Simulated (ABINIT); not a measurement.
# Ir: Eliashberg function

Iridium (Ir, space group Fm3̄m, No. 225); a = 3.867 Å. Computed with PBE in ABINIT: phonons by linear response on 4 × 4 × 4 wavevectors, at the computed lattice constants.

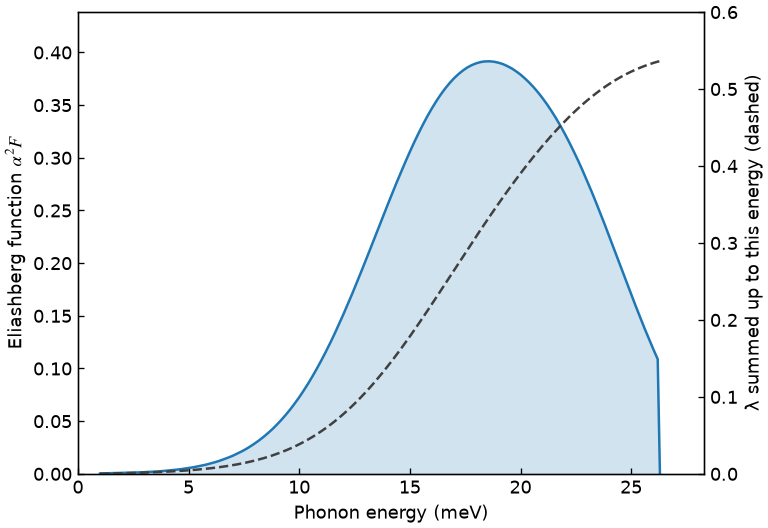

α²F counts the phonons at each energy, weighted by how strongly they scatter electrons at the Fermi level; λ is twice the integral of α²F(ω)/ω. The dashed line ends at λ = 0.52. Phonons under 17.1 meV supply half of it. The logarithmic mean of the phonon energies, weighted by the coupling, is 16.2 meV. With μ* = 0.1 for the Coulomb repulsion the Allen–Dynes formula turns these numbers into a superconducting transition near 3 K, an estimate that depends strongly on λ and μ*. The measured transition lies at 0.11 K.

Spin–orbit coupling is left out; with Ir in the crystal it can change these values noticeably.

Measured cost of this study's runs, whether or not they are used above (ABINIT, PBE, Ir, 1 atom, cutoff 30 Ha), all on 8 MPI ranks of Arm Neoverse V1, shared host:

| run | k-mesh | q-mesh | wall time |
| --- | --- | --- | --- |
| single point | 12×12×12 | – | 6.4 s |
| phonons by linear response | 12×12×12 | 4×4×4 | 24 min |
| electron-phonon coupling | 24×24×24 | 4×4×4 | 68 s |

Each time is that of one step. Some steps read the files of earlier runs, which need not all be listed here.
